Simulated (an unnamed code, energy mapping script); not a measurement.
# EuGe3Ir: energy mapping under PBEsol+U with a computed U

How strongly do the moments of EuGe3Ir couple under PBEsol+U with a computed U? The plan is to run several orders and fit a Heisenberg model.

Main program and level: unnamed code; PBEsol with U on Eu f by linear response, ortho-atomic projectors; plane waves, U on orthogonalised atomic orbitals unless named otherwise, collinear spin, no spin–orbit coupling.

The experiments to compare with:

For EuIrGe3, tetragonal BaNiSn3-type (In-flux-grown single crystal), “Magnetic properties and complex magnetic phase diagram in non centrosymmetric EuRhGe3 and EuIrGe3 single crystals” (2015, arxiv:1503.00936) gives, by magnetic susceptibility at 0.1 T: ordering temperature (TN1, paramagnetic to amplitude-modulated AFM) 12.4 K [measured in 0.1 T; upper transition, into the incommensurate amplitude-modulated phase …].

This is a report of a sequence of runs, with most program output left out.

## 1. Set-up

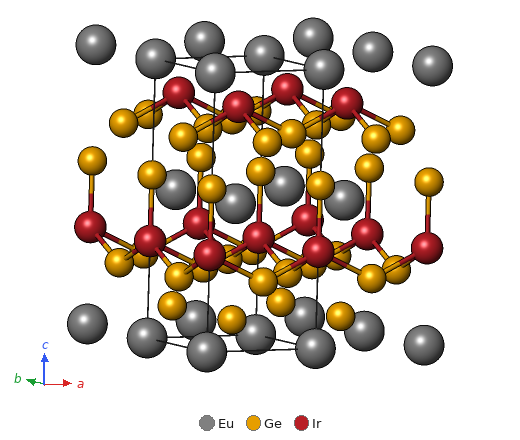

The starting structure, seen slightly off an axis (europium grey, germanium orange, iridium red). 2×2×1 cells are drawn. This picture shows the conventional cell, with its axes. Some periodic images of atoms are drawn too.

The cell comes from a database of computed structures, and need not be the one that the compound takes in experiment.

With a computed U no number in the result is fitted to experiment, though U carries the errors of its own one-shot run.

## 2. U by linear response

A small shift of the shell's potential moves charge, once with all else frozen (χ₀) and once with the crystal screening it (χ); U is the difference of their inverses, taken as matrices. The response is summed over a mesh of wavevectors, so that a shifted site feels less of its own images.

File input.yaml:

```yaml
crystal:
  lattice:
    - [2.236154, -2.236154, -5.067373]
    - [2.236154, -2.236154, 5.067373]
    - [-4.472308, -4.472308, 0.0]
  atoms:
    - { symbol: Eu, position: [0.499649, 0.500351, 0.5], spin: 7.0 }
    - { symbol: Eu, position: [0.999649, 0.000351, 0.0], spin: -7.0 }
    - { symbol: Ge, position: [0.504924, 0.995076, 0.25] }
    - { symbol: Ge, position: [0.004924, 0.495076, 0.75] }
    - { symbol: Ge, position: [0.004924, 0.495076, 0.25] }
    - { symbol: Ge, position: [0.504924, 0.995076, 0.75] }
    - { symbol: Ge, position: [0.915619, 0.084381, 0.5] }
    - { symbol: Ge, position: [0.415619, 0.584381, 0.0] }
    - { symbol: Ir, position: [0.152284, 0.847716, 0.5] }
    - { symbol: Ir, position: [0.652284, 0.347716, 0.0] }
magnetization:
  spin_polarized: true
kpoints:
  mp_grid: { grid: [4, 4, 4] }
hamiltonian:
  xc: pbesol
  hubbard:
    sites: [{ species: Eu, l: f, u_eff: linear-response }]
    projectors: ortho-atomic
    lr: { qmesh: [2, 2, 1], qmesh_shift: [0.5, 0.5, 0.5] }
scf:
  occupations: { method: fermi_dirac, width: 0.1 }
output:
  eigenvalues: true
```

Command:

```sh
$ dft run input.yaml --threads 8 --pin off --max-ram 61440MiB --backend cuda --events-out ev --progress --plain --runs-dir out --max-vram 78GiB
```

The job ended after 22 s (1 × NVIDIA GB200 with 8 threads of Arm Neoverse V2, shared host; peak memory 3.7 GiB).

The response of each shell:

```tsv
site	electrons	χ₀ (1/eV)	χ (1/eV)	U (eV)
Eu1	6.731	-1.411	-0.1243	7.33
Eu2	6.731	-1.411	-0.1243	7.33
```

For Eu1 the on-site elements alone give 1/χ₀ − 1/χ = 7.33 eV, the inverses of the full matrices 7.33 eV, and the program reports 7.33 eV. The state, moments and gap printed next belong to the closing SCF at this U.

The mean over each element's sites is typed into the runs below, where the first set of runs used U = 6 eV on Eu f, ortho-atomic projectors.

## 3. Run 1 (parallel; cell A, 10 atoms)

Each cell gets its own parallel run on the same mesh, so that most of the mesh error cancels in the differences.

File input.yaml:

```yaml
crystal:
  lattice:
    - [2.236154, -2.236154, -5.067373]
    - [2.236154, -2.236154, 5.067373]
    - [-4.472308, -4.472308, 0.0]
  atoms:
    - { symbol: Eu, position: [0.499649, 0.500351, 0.5], spin: 7.0 }
    - { symbol: Eu, position: [0.999649, 0.000351, 0.0], spin: 7.0 }
    - { symbol: Ge, position: [0.504924, 0.995076, 0.25] }
    - { symbol: Ge, position: [0.004924, 0.495076, 0.75] }
    - { symbol: Ge, position: [0.004924, 0.495076, 0.25] }
    - { symbol: Ge, position: [0.504924, 0.995076, 0.75] }
    - { symbol: Ge, position: [0.915619, 0.084381, 0.5] }
    - { symbol: Ge, position: [0.415619, 0.584381, 0.0] }
    - { symbol: Ir, position: [0.152284, 0.847716, 0.5] }
    - { symbol: Ir, position: [0.652284, 0.347716, 0.0] }
magnetization:
  spin_polarized: true
kpoints:
  mp_grid: { grid: [8, 8, 7] }
hamiltonian:
  xc: pbesol
  hubbard:
    sites:
      - { species: Eu, l: f, u_eff: 7.33 }
      - { site: 0, l: f, u_eff: 7.33, starting_ns: [{ spin: up, occupation_matrix: eu1_major }, { spin: down, occupation_matrix: eu1_minor }] }
      - { site: 1, l: f, u_eff: 7.33, starting_ns: [{ spin: up, occupation_matrix: eu1_major }, { spin: down, occupation_matrix: eu1_minor }] }
    projectors: ortho-atomic
    occupation_matrices:
      eu1_major:
        matrix:
          - [0.99, 0.0, 0.0, 0.0, 0.0, 0.0, 0.0]
          - [0.0, 0.993, 0.0, 0.0, 0.0, -0.002, 0.0]
          - [0.0, 0.0, 0.993, 0.0, 0.0, 0.0, 0.002]
          - [0.0, 0.0, 0.0, 0.993, 0.0, 0.0, 0.0]
          - [0.0, 0.0, 0.0, 0.0, 0.989, 0.0, 0.0]
          - [0.0, -0.002, 0.0, 0.0, 0.0, 0.993, 0.0]
          - [0.0, 0.0, 0.002, 0.0, 0.0, 0.0, 0.993]
      eu1_minor:
        matrix:
          - [0.001, 0.0, 0.0, 0.0, 0.0, 0.0, 0.0]
          - [0.0, 0.001, 0.0, 0.0, 0.0, 0.0, 0.0]
          - [0.0, 0.0, 0.001, 0.0, 0.0, 0.0, 0.0]
          - [0.0, 0.0, 0.0, 0.002, 0.0, 0.0, 0.0]
          - [0.0, 0.0, 0.0, 0.0, 0.001, 0.0, 0.0]
          - [0.0, 0.0, 0.0, 0.0, 0.0, 0.001, 0.0]
          - [0.0, 0.0, 0.0, 0.0, 0.0, 0.0, 0.001]
scf:
  occupations: { method: fermi_dirac, width: 0.1 }
output:
  eigenvalues: true
```

It took 4.8 s on 1 × NVIDIA GB200 with 8 threads; peak memory 1.7 GiB; 26 s of CPU time.

Spin moment in the sphere by atom:

```tsv
atom	spin moment in the sphere (μB)
Eu1	6.92
Eu2	6.92
Ge3	-0.01
Ge4	-0.01
Ge5	-0.01
Ge6	-0.01
Ge7	-0.01
Ge8	-0.01
Ir9	-0.03
Ir10	-0.03
```

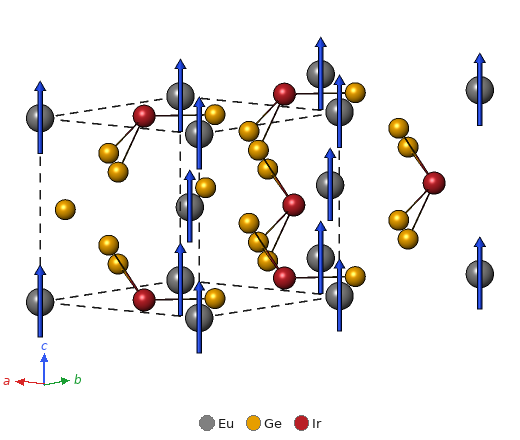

Spin moment in the sphere as arrows, the longest 6.92 μB. Up and down stand for the sign. Arrows give size and sign along the axis of quantisation, drawn up and down the page. 1×2×1 cells are drawn. Some periodic images of atoms are drawn too.

The run ends ferromagnetic.

## 4. Run 2 (compensated +−; cell A, 10 atoms)

This order reverses 4 of the 4 neighbours at 4.47 Å, 4 of the 8 neighbours at 5.97 Å and 0 of the 4 neighbours at 6.33 Å, counted for an average magnetic atom.

input.yaml: that of step 3 with these lines changed.

```diff
@@ -7,3 +7,3 @@
     - { symbol: Eu, position: [0.499649, 0.500351, 0.5], spin: 7.0 }
-    - { symbol: Eu, position: [0.999649, 0.000351, 0.0], spin: 7.0 }
+    - { symbol: Eu, position: [0.999649, 0.000351, 0.0], spin: -7.0 }
     - { symbol: Ge, position: [0.504924, 0.995076, 0.25] }
@@ -26,3 +26,3 @@
       - { site: 0, l: f, u_eff: 7.33, starting_ns: [{ spin: up, occupation_matrix: eu1_major }, { spin: down, occupation_matrix: eu1_minor }] }
-      - { site: 1, l: f, u_eff: 7.33, starting_ns: [{ spin: up, occupation_matrix: eu1_major }, { spin: down, occupation_matrix: eu1_minor }] }
+      - { site: 1, l: f, u_eff: 7.33, starting_ns: [{ spin: up, occupation_matrix: eu1_minor }, { spin: down, occupation_matrix: eu1_major }] }
     projectors: ortho-atomic
```

Elapsed: 6.5 s, on 1 × NVIDIA GB200 with 8 threads; peak memory 1.7 GiB; 33 s of CPU time.

Spin moment in the sphere by atom:

```tsv
atom	spin moment in the sphere (μB)
Eu1	6.93
Eu2	-6.93
Ge3	0.00
Ge4	0.00
Ge5	0.00
Ge6	0.00
Ge7	0.00
Ge8	0.00
Ir9	-0.01
Ir10	0.01
```

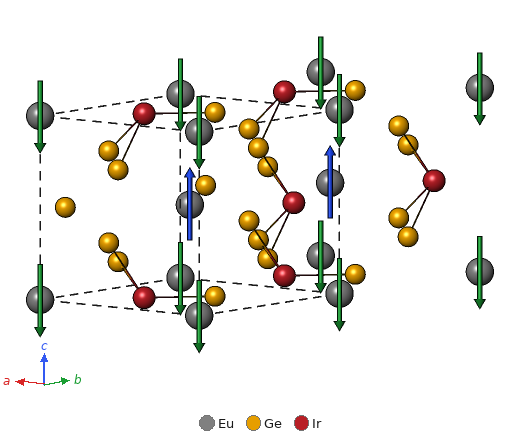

Spin moment in the sphere as arrows, the longest 6.93 μB. Up and down stand for the sign. Arrows give size and sign along the axis of quantisation, drawn up and down the page. The two directions have two colours. 1×2×1 cells are drawn. Some periodic images of atoms are drawn too.

The run ends antiferromagnetic, 1.65 meV a magnetic atom below the parallel order of its cell (energies taken at zero occupation width, not the printed F).

## 5. Order 3: parallel, cell B of 10 atoms

The parallel order again, as the reference for this cell.

This run holds the same structure in another cell (a 5.973 → 4.472 Å, b 5.973 → 4.472 Å, c 6.325 → 10.135 Å, γ 116.1 → 90.0°).

File input.yaml:

```yaml
crystal:
  lattice:
    - [0.0, -4.472308, 0.0]
    - [-4.472308, 0.0, 0.0]
    - [0.0, 0.0, -10.134746]
  atoms:
    - { symbol: Eu, position: [0.5, 0.5, 0.499649], spin: 7.0 }
    - { symbol: Eu, position: [0.0, 0.0, 0.999649], spin: 7.0 }
    - { symbol: Ge, position: [0.5, 0.0, 0.254924] }
    - { symbol: Ge, position: [0.0, 0.5, 0.754924] }
    - { symbol: Ge, position: [0.0, 0.5, 0.254924] }
    - { symbol: Ge, position: [0.5, 0.0, 0.754924] }
    - { symbol: Ge, position: [0.5, 0.5, 0.915619] }
    - { symbol: Ge, position: [0.0, 0.0, 0.415619] }
    - { symbol: Ir, position: [0.5, 0.5, 0.152284] }
    - { symbol: Ir, position: [0.0, 0.0, 0.652284] }
magnetization:
  spin_polarized: true
kpoints:
  mp_grid: { grid: [10, 10, 5] }
hamiltonian:
  xc: pbesol
  hubbard:
    sites:
      - { species: Eu, l: f, u_eff: 7.33 }
      - { site: 0, l: f, u_eff: 7.33, starting_ns: [{ spin: up, occupation_matrix: eu1_major }, { spin: down, occupation_matrix: eu1_minor }] }
      - { site: 1, l: f, u_eff: 7.33, starting_ns: [{ spin: up, occupation_matrix: eu1_major }, { spin: down, occupation_matrix: eu1_minor }] }
    projectors: ortho-atomic
    occupation_matrices:
      eu1_major:
        matrix:
          - [0.99, 0.0, 0.0, 0.0, 0.0, 0.0, 0.0]
          - [0.0, 0.993, 0.0, 0.0, 0.0, -0.002, 0.0]
          - [0.0, 0.0, 0.993, 0.0, 0.0, 0.0, 0.002]
          - [0.0, 0.0, 0.0, 0.993, 0.0, 0.0, 0.0]
          - [0.0, 0.0, 0.0, 0.0, 0.989, 0.0, 0.0]
          - [0.0, -0.002, 0.0, 0.0, 0.0, 0.993, 0.0]
          - [0.0, 0.0, 0.002, 0.0, 0.0, 0.0, 0.993]
      eu1_minor:
        matrix:
          - [0.001, 0.0, 0.0, 0.0, 0.0, 0.0, 0.0]
          - [0.0, 0.001, 0.0, 0.0, 0.0, 0.0, 0.0]
          - [0.0, 0.0, 0.001, 0.0, 0.0, 0.0, 0.0]
          - [0.0, 0.0, 0.0, 0.002, 0.0, 0.0, 0.0]
          - [0.0, 0.0, 0.0, 0.0, 0.001, 0.0, 0.0]
          - [0.0, 0.0, 0.0, 0.0, 0.0, 0.001, 0.0]
          - [0.0, 0.0, 0.0, 0.0, 0.0, 0.0, 0.001]
scf:
  occupations: { method: fermi_dirac, width: 0.1 }
output:
  eigenvalues: true
```

Wall time 2.6 s (1 × NVIDIA GB200 with 8 threads); peak memory 1.7 GiB; 7.2 s of CPU time.

The run ends ferromagnetic. For each magnetic atom its energy differs from the parallel run of the first cell by 0.95 meV, an error that one common reference would have brought in.

## 6. Order 4: compensated +−, cell B of 10 atoms

This order reverses 0 of the 4 neighbours at 4.47 Å, 8 of the 8 neighbours at 5.97 Å and 0 of the 4 neighbours at 6.33 Å, counted for an average magnetic atom.

input.yaml: that of step 5 with these lines changed.

```diff
@@ -7,3 +7,3 @@
     - { symbol: Eu, position: [0.5, 0.5, 0.499649], spin: 7.0 }
-    - { symbol: Eu, position: [0.0, 0.0, 0.999649], spin: 7.0 }
+    - { symbol: Eu, position: [0.0, 0.0, 0.999649], spin: -7.0 }
     - { symbol: Ge, position: [0.5, 0.0, 0.254924] }
@@ -26,3 +26,3 @@
       - { site: 0, l: f, u_eff: 7.33, starting_ns: [{ spin: up, occupation_matrix: eu1_major }, { spin: down, occupation_matrix: eu1_minor }] }
-      - { site: 1, l: f, u_eff: 7.33, starting_ns: [{ spin: up, occupation_matrix: eu1_major }, { spin: down, occupation_matrix: eu1_minor }] }
+      - { site: 1, l: f, u_eff: 7.33, starting_ns: [{ spin: up, occupation_matrix: eu1_minor }, { spin: down, occupation_matrix: eu1_major }] }
     projectors: ortho-atomic
```

Elapsed: 3.2 s, on 1 × NVIDIA GB200 with 8 threads; peak memory 1.6 GiB; 8 s of CPU time.

The run ends antiferromagnetic, 2.53 meV a magnetic atom below the parallel order of its cell (energies taken at zero occupation width, not the printed F).

## 7. Run 5 (parallel; cell C, 10 atoms)

A new cell needs its own zero of energy.

This run holds the same structure in another cell (b 4.472 → 5.973 Å, c 10.135 → 8.700 Å, α 90.0 → 72.4°, β 90.0 → 75.1°, γ 90.0 → 68.0°).

File input.yaml:

```yaml
crystal:
  lattice:
    - [4.472308, 0.0, 0.0]
    - [2.236154, -2.236154, -5.067373]
    - [2.236154, 6.708462, -5.067373]
  atoms:
    - { symbol: Eu, position: [0.000351, 0.9994735, 0.9998245], spin: 7.0 }
    - { symbol: Eu, position: [0.000351, 0.4994735, 0.4998245], spin: 7.0 }
    - { symbol: Ge, position: [0.745076, 0.632386, 0.877462] }
    - { symbol: Ge, position: [0.745076, 0.132386, 0.377462] }
    - { symbol: Ge, position: [0.245076, 0.382386, 0.127462] }
    - { symbol: Ge, position: [0.245076, 0.882386, 0.627462] }
    - { symbol: Ge, position: [0.584381, 0.1234285, 0.7078095] }
    - { symbol: Ge, position: [0.584381, 0.6234285, 0.2078095] }
    - { symbol: Ir, position: [0.347716, 0.478426, 0.826142] }
    - { symbol: Ir, position: [0.347716, 0.978426, 0.326142] }
magnetization:
  spin_polarized: true
kpoints:
  mp_grid: { grid: [11, 11, 11] }
hamiltonian:
  xc: pbesol
  hubbard:
    sites:
      - { species: Eu, l: f, u_eff: 7.33 }
      - { site: 0, l: f, u_eff: 7.33, starting_ns: [{ spin: up, occupation_matrix: eu1_major }, { spin: down, occupation_matrix: eu1_minor }] }
      - { site: 1, l: f, u_eff: 7.33, starting_ns: [{ spin: up, occupation_matrix: eu1_major }, { spin: down, occupation_matrix: eu1_minor }] }
    projectors: ortho-atomic
    occupation_matrices:
      eu1_major:
        matrix:
          - [0.99, 0.0, 0.0, 0.0, 0.0, 0.0, 0.0]
          - [0.0, 0.993, 0.0, 0.0, 0.0, -0.002, 0.0]
          - [0.0, 0.0, 0.993, 0.0, 0.0, 0.0, 0.002]
          - [0.0, 0.0, 0.0, 0.993, 0.0, 0.0, 0.0]
          - [0.0, 0.0, 0.0, 0.0, 0.989, 0.0, 0.0]
          - [0.0, -0.002, 0.0, 0.0, 0.0, 0.993, 0.0]
          - [0.0, 0.0, 0.002, 0.0, 0.0, 0.0, 0.993]
      eu1_minor:
        matrix:
          - [0.001, 0.0, 0.0, 0.0, 0.0, 0.0, 0.0]
          - [0.0, 0.001, 0.0, 0.0, 0.0, 0.0, 0.0]
          - [0.0, 0.0, 0.001, 0.0, 0.0, 0.0, 0.0]
          - [0.0, 0.0, 0.0, 0.002, 0.0, 0.0, 0.0]
          - [0.0, 0.0, 0.0, 0.0, 0.001, 0.0, 0.0]
          - [0.0, 0.0, 0.0, 0.0, 0.0, 0.001, 0.0]
          - [0.0, 0.0, 0.0, 0.0, 0.0, 0.0, 0.001]
scf:
  occupations: { method: fermi_dirac, width: 0.1 }
output:
  eigenvalues: true
```

The job ended after 24 s (1 × NVIDIA GB200 with 8 threads; peak memory 3.9 GiB; 2.5 min of CPU time).

The run ends ferromagnetic. For each magnetic atom its energy differs from the parallel run of the first cell by -1.13 meV, an error that one common reference would have brought in.

## 8. Compensated +− start in cell C (10 atoms)

This order reverses 2 of the 4 neighbours at 4.47 Å, 4 of the 8 neighbours at 5.97 Å and 4 of the 4 neighbours at 6.33 Å, counted for an average magnetic atom.

input.yaml: that of step 7 with these lines changed.

```diff
@@ -7,3 +7,3 @@
     - { symbol: Eu, position: [0.000351, 0.9994735, 0.9998245], spin: 7.0 }
-    - { symbol: Eu, position: [0.000351, 0.4994735, 0.4998245], spin: 7.0 }
+    - { symbol: Eu, position: [0.000351, 0.4994735, 0.4998245], spin: -7.0 }
     - { symbol: Ge, position: [0.745076, 0.632386, 0.877462] }
@@ -26,3 +26,3 @@
       - { site: 0, l: f, u_eff: 7.33, starting_ns: [{ spin: up, occupation_matrix: eu1_major }, { spin: down, occupation_matrix: eu1_minor }] }
-      - { site: 1, l: f, u_eff: 7.33, starting_ns: [{ spin: up, occupation_matrix: eu1_major }, { spin: down, occupation_matrix: eu1_minor }] }
+      - { site: 1, l: f, u_eff: 7.33, starting_ns: [{ spin: up, occupation_matrix: eu1_minor }, { spin: down, occupation_matrix: eu1_major }] }
     projectors: ortho-atomic
```

Wall time 22 s (1 × NVIDIA GB200 with 8 threads); peak memory 3.9 GiB.

The run ends antiferromagnetic, 2.53 meV a magnetic atom below the parallel order of its cell (energies taken at zero occupation width, not the printed F).

## 9. Order 7: parallel, cell D of 15 atoms

File input.yaml:

```yaml
crystal:
  lattice:
    - [2.236154, -2.236154, -5.067373]
    - [2.236154, -2.236154, 5.067373]
    - [-8.944616, -4.472308, 0.0]
  atoms:
    - { symbol: Eu, position: [0.332982333, 0.333684333, 0.666666667], spin: 7.0 }
    - { symbol: Eu, position: [0.666315667, 0.667017667, 0.333333333], spin: 7.0 }
    - { symbol: Eu, position: [0.999649, 0.000351, 0.0], spin: 7.0 }
    - { symbol: Ge, position: [0.254924, 0.745076, 0.5] }
    - { symbol: Ge, position: [0.588257333, 0.078409333, 0.166666667] }
    - { symbol: Ge, position: [0.921590667, 0.411742667, 0.833333333] }
    - { symbol: Ge, position: [0.754924, 0.245076, 0.5] }
    - { symbol: Ge, position: [0.088257333, 0.578409333, 0.166666667] }
    - { symbol: Ge, position: [0.421590667, 0.911742667, 0.833333333] }
    - { symbol: Ge, position: [0.748952333, 0.917714333, 0.666666667] }
    - { symbol: Ge, position: [0.082285667, 0.251047667, 0.333333333] }
    - { symbol: Ge, position: [0.415619, 0.584381, 0.0] }
    - { symbol: Ir, position: [0.985617333, 0.681049333, 0.666666667] }
    - { symbol: Ir, position: [0.318950667, 0.014382667, 0.333333333] }
    - { symbol: Ir, position: [0.652284, 0.347716, 0.0] }
magnetization:
  spin_polarized: true
kpoints:
  mp_grid: { grid: [9, 9, 9] }
hamiltonian:
  xc: pbesol
  hubbard:
    sites:
      - { species: Eu, l: f, u_eff: 7.33 }
      - { site: 0, l: f, u_eff: 7.33, starting_ns: [{ spin: up, occupation_matrix: eu1_major }, { spin: down, occupation_matrix: eu1_minor }] }
      - { site: 1, l: f, u_eff: 7.33, starting_ns: [{ spin: up, occupation_matrix: eu1_major }, { spin: down, occupation_matrix: eu1_minor }] }
      - { site: 2, l: f, u_eff: 7.33, starting_ns: [{ spin: up, occupation_matrix: eu1_major }, { spin: down, occupation_matrix: eu1_minor }] }
    projectors: ortho-atomic
    occupation_matrices:
      eu1_major:
        matrix:
          - [0.99, 0.0, 0.0, 0.0, 0.0, 0.0, 0.0]
          - [0.0, 0.993, 0.0, 0.0, 0.0, -0.002, 0.0]
          - [0.0, 0.0, 0.993, 0.0, 0.0, 0.0, 0.002]
          - [0.0, 0.0, 0.0, 0.993, 0.0, 0.0, 0.0]
          - [0.0, 0.0, 0.0, 0.0, 0.989, 0.0, 0.0]
          - [0.0, -0.002, 0.0, 0.0, 0.0, 0.993, 0.0]
          - [0.0, 0.0, 0.002, 0.0, 0.0, 0.0, 0.993]
      eu1_minor:
        matrix:
          - [0.001, 0.0, 0.0, 0.0, 0.0, 0.0, 0.0]
          - [0.0, 0.001, 0.0, 0.0, 0.0, 0.0, 0.0]
          - [0.0, 0.0, 0.001, 0.0, 0.0, 0.0, 0.0]
          - [0.0, 0.0, 0.0, 0.002, 0.0, 0.0, 0.0]
          - [0.0, 0.0, 0.0, 0.0, 0.001, 0.0, 0.0]
          - [0.0, 0.0, 0.0, 0.0, 0.0, 0.001, 0.0]
          - [0.0, 0.0, 0.0, 0.0, 0.0, 0.0, 0.001]
scf:
  occupations: { method: fermi_dirac, width: 0.1 }
output:
  eigenvalues: true
```

It took 12 s on 1 × NVIDIA GB200 with 8 threads; peak memory 3.3 GiB.

The run ends ferromagnetic. For each magnetic atom its energy differs from the parallel run of the first cell by -1.00 meV, an error that one common reference would have brought in.

## 10. Uncompensated ++− start in cell D (15 atoms)

This order reverses 2.67 of the 4 neighbours at 4.47 Å, 2.67 of the 8 neighbours at 5.97 Å and 1.33 of the 4 neighbours at 6.33 Å, counted for an average magnetic atom.

input.yaml: that of step 9 with these lines changed.

```diff
@@ -8,3 +8,3 @@
     - { symbol: Eu, position: [0.666315667, 0.667017667, 0.333333333], spin: 7.0 }
-    - { symbol: Eu, position: [0.999649, 0.000351, 0.0], spin: 7.0 }
+    - { symbol: Eu, position: [0.999649, 0.000351, 0.0], spin: -7.0 }
     - { symbol: Ge, position: [0.254924, 0.745076, 0.5] }
@@ -32,3 +32,3 @@
       - { site: 1, l: f, u_eff: 7.33, starting_ns: [{ spin: up, occupation_matrix: eu1_major }, { spin: down, occupation_matrix: eu1_minor }] }
-      - { site: 2, l: f, u_eff: 7.33, starting_ns: [{ spin: up, occupation_matrix: eu1_major }, { spin: down, occupation_matrix: eu1_minor }] }
+      - { site: 2, l: f, u_eff: 7.33, starting_ns: [{ spin: up, occupation_matrix: eu1_minor }, { spin: down, occupation_matrix: eu1_major }] }
     projectors: ortho-atomic
```

Wall time 11 s (1 × NVIDIA GB200 with 8 threads); peak memory 3.3 GiB; 66 s of CPU time.

The run ends ferrimagnetic, 1.94 meV a magnetic atom below the parallel order of its cell (energies taken at zero occupation width, not the printed F).

(Continued in part 2 of 2.)

[Logs and program files are shortened in this print: banners, set-up blocks, solver, clock and traceback lines can be left out without a mark of their own.]

[Logs are printed without paths, hosts, clocks, repeated set-up lines and the standing remarks that a program may print on its own settings, such as how far it seeks lower states.]

[Hosts, paths, dates, database ids (printed as entryN), source tags and the programs' standing remarks are cut or masked in the printed files.]

[Where a cell is said to come from a database of computed structures, the database is the Materials Project.]
